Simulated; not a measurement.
# Neighbours in BaRh₂As₂, shell by shell

BaRh₂As₂ (space group I4/mmm, No. 139), with a = 4.050 Å and c = 13.034 Å. This is the relaxed structure, by r²SCAN.

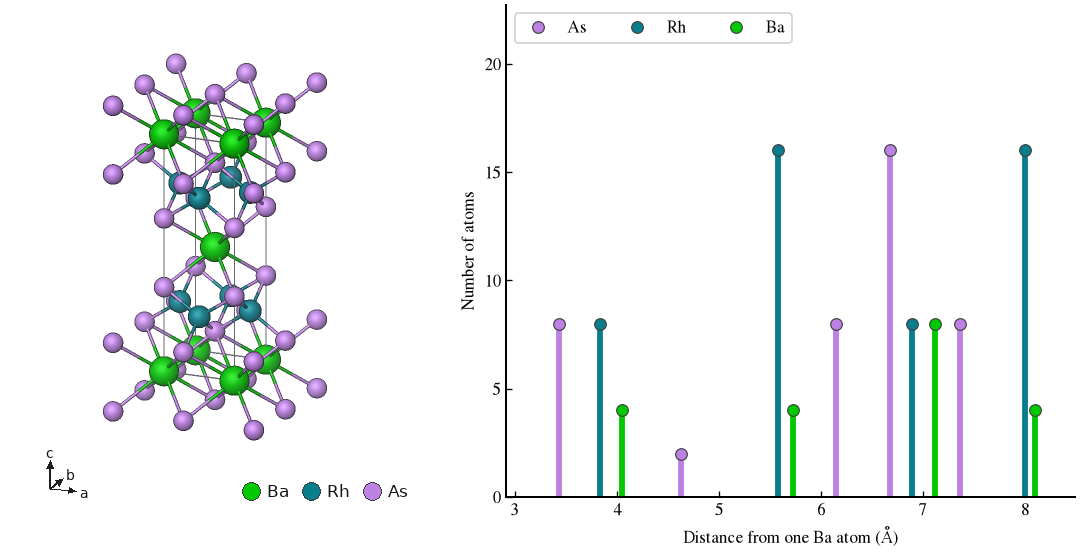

Counting outward from one Ba, the atoms come in shells: 8 As at 3.43 Å, 8 Rh at 3.84 Å, 4 Ba at 4.05 Å and 2 As at 4.63 Å. A pair distribution function has its peaks at these distances, each broadened by the atoms' motion. The nearest other Ba atoms lie 4.05 Å away, 1.18 times as far as the first shell.

| distance (Å) | element | atoms |
| --- | --- | --- |
| 3.430 | As | 8 |
| 3.837 | Rh | 8 |
| 4.050 | Ba | 4 |
| 4.629 | As | 2 |
| 5.579 | Rh | 16 |
| 5.728 | Ba | 4 |
| 6.150 | As | 8 |
| 6.676 | As | 16 |
| 6.894 | Rh | 8 |
| 7.119 | Ba | 8 |
| 7.364 | As | 8 |
| 7.995 | Rh | 16 |
| 8.100 | Ba | 4 |

Measured cost: 21 s on 4 threads of Intel Xeon Platinum 8559C (Emerald Rapids), shared host (cell relaxation, r2SCAN, BaAs2Rh2, 5 atoms, k-mesh 8×8×8, cutoff 500 eV).
